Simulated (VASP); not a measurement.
# SnO₂: infrared lines

Cassiterite (SnO₂, space group P4₂/mnm, No. 136), with a = 4.728 Å and c = 3.197 Å. The modes were computed with LDA in VASP (8 × 8 × 10 k-points), at the computed lattice constants. Each line is drawn with a width of 6 cm⁻¹, chosen for the plot; the lines are those of transverse modes, and the longitudinal ones of polar modes lie higher.

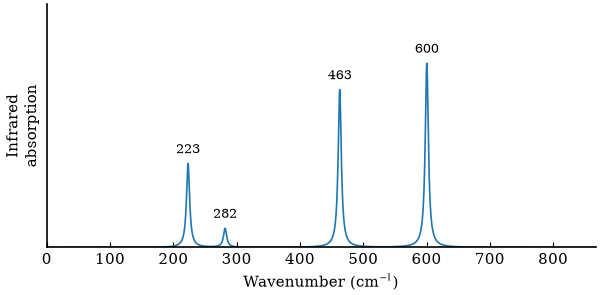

Of the 18 modes at the zone centre three are acoustic. The other 15 lie at 11 frequencies. In the infrared spectrum the mode at 600.4 cm⁻¹ is the strongest.

Run time: 6.4 min on 8 MPI ranks of AMD EPYC 9R45 (Zen 5), shared host (VASP, DFPT phonons and dielectric response, LDA, SnO2, 6 atoms, k-mesh 8×8×10, cutoff 560 eV).
